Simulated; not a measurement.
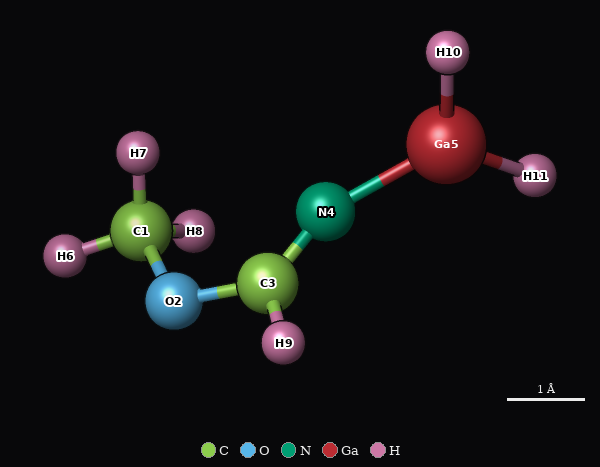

Figure 1. The structure as given in the input (ball-and-stick view, seen at a tilt; atoms are numbered from 1 in the order of the input). Sticks mark near contacts. Bond lengths as drawn: C–H 1.09 to 1.10 Å, C–N 1.24 Å, C–O 1.34 to 1.42 Å, Ga–H 1.56 Å and Ga–N 1.81 Å.

## C2H6GaNO (charge +4): single-point calculation

C2H6GaNO, charge +4, computed with UKS PBEsol-d3bjatm/def2-mTZVPP.

Some settings of this run were made unusual or wrong on purpose. The geometry comes from this level: PBE0-D4/def2-TZVP. Figures and captions count atoms from 1; the log counts them from 0 in places.

**Input file**
```yaml
crystal:
  periodic: [false, false, false]
  atoms:
    - {symbol: C, position_ang: [-1.877204, -0.303388, 0.382427]}
    - {symbol: O, position_ang: [-0.906292, -0.333640, 1.415790]}
    - {symbol: C, position_ang: [0.361702, -0.109014, 1.028940]}
    - {symbol: N, position_ang: [0.728402, 0.116199, -0.137864]}
    - {symbol: Ga, position_ang: [2.054939, 0.468608, -1.317832]}
    - {symbol: H, position_ang: [-2.833082, -0.501690, 0.863147]}
    - {symbol: H, position_ang: [-1.892632, 0.673146, -0.106539]}
    - {symbol: H, position_ang: [-1.665104, -1.064993, -0.371173]}
    - {symbol: H, position_ang: [1.000434, -0.160464, 1.917368]}
    - {symbol: H, position_ang: [2.336497, 1.972071, -1.629286]}
    - {symbol: H, position_ang: [2.692320, -0.756835, -2.044978]}
basis:
  gaussian: {orbitals: def2-mTZVPP, final_grid: {core_spheres: 5, valence_spheres: 4, degree: 11}}
total_charge: 4
magnetization: {spin_polarized: true, initial_magnetization: 0}
hamiltonian: {xc: {name: PBEsol}, dispersion: d3bjatm}
output: {forces: true}
```

Launch command:
```bash
dft run in.yaml --threads 4 --pin off --events-out ev --progress --plain --max-ram 10444MiB
```

**What the program printed**
```
Functional definition: PBEsol
  name "PBEsol"
  cite "Perdew et al., Phys. Rev. Lett. 100, 136406 (2008) doi:10.1103/PhysRevLett.100.136406"
  cite "Perdew, Burke & Ernzerhof, Phys. Rev. Lett. 77, 3865 (1996) doi:10.1103/PhysRevLett.77.3865"
  parent pbesol
  exchange = pbesol_x
  correlation = pbesol_c
1396 factors; their error is unknown
mean field evaluation 1: about -57823.4529 eV, gradient 1.5e2 eV
mean field evaluation 2: about -55754.8943 eV, gradient 4.0e2 eV
mean field evaluation 4: about -57827.4517 eV, gradient 1.2e2 eV
mean field evaluation 8: about -57925.5594 eV, gradient 3.7e1 eV
mean field evaluation 16: about -57933.3725 eV, gradient 2.6e1 eV
mean field evaluation 32: about -57939.1118 eV, gradient 4.5e0 eV
mean field evaluation 64: about -57934.3099 eV, gradient 1.9e1 eV
mean field evaluation 96: about -57937.2443 eV, gradient 4.7e0 eV
mean field evaluation 128: about -57938.9511 eV, gradient 2.6e0 eV
mean field evaluation 160: about -57939.3923 eV, gradient 1.7e-1 eV
mean field evaluation 192: about -57939.0033 eV, gradient 3.3e0 eV
mean field evaluation 224: about -57937.6475 eV, gradient 5.3e0 eV
mean field evaluation 256: about -57939.3645 eV, gradient 9.2e-1 eV
mean field -57939.43911681 eV, -2129.2351147802 hartree, gradient 4.2e-6 eV, S^2 1.232396; 21 other end points of the search recorded, 0 dependent functions left out
the calculation of the forces begins
reference -57939.43916754 eV, -2129.2351166448 hartree; 30, 30 occupied and 122, 122 virtual orbitals, 1396 factors
Total energy: -57939.52042105 eV, -2129.2381026560 hartree
Atom 0 at    -1.877204    -0.303388     0.382427 Å, force     0.899417    -2.902700     4.347289 eV/Å
Atom 1 at    -0.906292    -0.333640     1.415790 Å, force    -1.863034     0.443421    -2.222742 eV/Å
Atom 2 at     0.361702    -0.109014     1.028940 Å, force    -0.640024    -0.741598     2.276080 eV/Å
Atom 3 at     0.728402     0.116199    -0.137864 Å, force    -0.605674     0.082522     0.038991 eV/Å
Atom 4 at     2.054939     0.468608    -1.317832 Å, force     0.793798     0.098213    -0.525856 eV/Å
Atom 5 at    -2.833082    -0.501690     0.863147 Å, force    -2.224389     0.520672     0.939439 eV/Å
Atom 6 at    -1.892632     0.673146    -0.106539 Å, force    -0.946590     2.789488    -1.563304 eV/Å
Atom 7 at    -1.665104    -1.064993    -0.371173 Å, force     0.596577    -1.021956    -2.039570 eV/Å
Atom 8 at     1.000434    -0.160464     1.917368 Å, force     1.441615    -0.001894     1.355964 eV/Å
Atom 9 at     2.336497     1.972071    -1.629286 Å, force     0.989723     2.409336    -0.987009 eV/Å
Atom 10 at     2.692320    -0.756835    -2.044978 Å, force     1.558582    -1.675506    -1.619282 eV/Å
Dipole moment:    -1.081922    -0.130726     0.179554 e Å
```

**What the run reported**

| quantity | value |
| --- | --- |
| outcome | converged |
| total energy | −57939.5204 eV |
| mean-field energy | −57939.4392 eV |
| dispersion energy | −0.0813 eV |
| ⟨S²⟩ | 1.232 |
| SCF solution under orbital rotations | stable |
| largest force (length of the vector) | 5.304 eV/Å |
| hardware | 4 threads of Intel Xeon, 15 GiB of memory available, shared host |
| wall time | 17 s (CPU time 59 s) |
| peak memory | 0.52 GiB |

**Diagnosis**

The input was spoiled on purpose: charge. The program still converged, but the numbers can't be taken as results for the intended system. ⟨S²⟩ is 1.23 against 0.00 for a pure state: the solution is spin-contaminated.
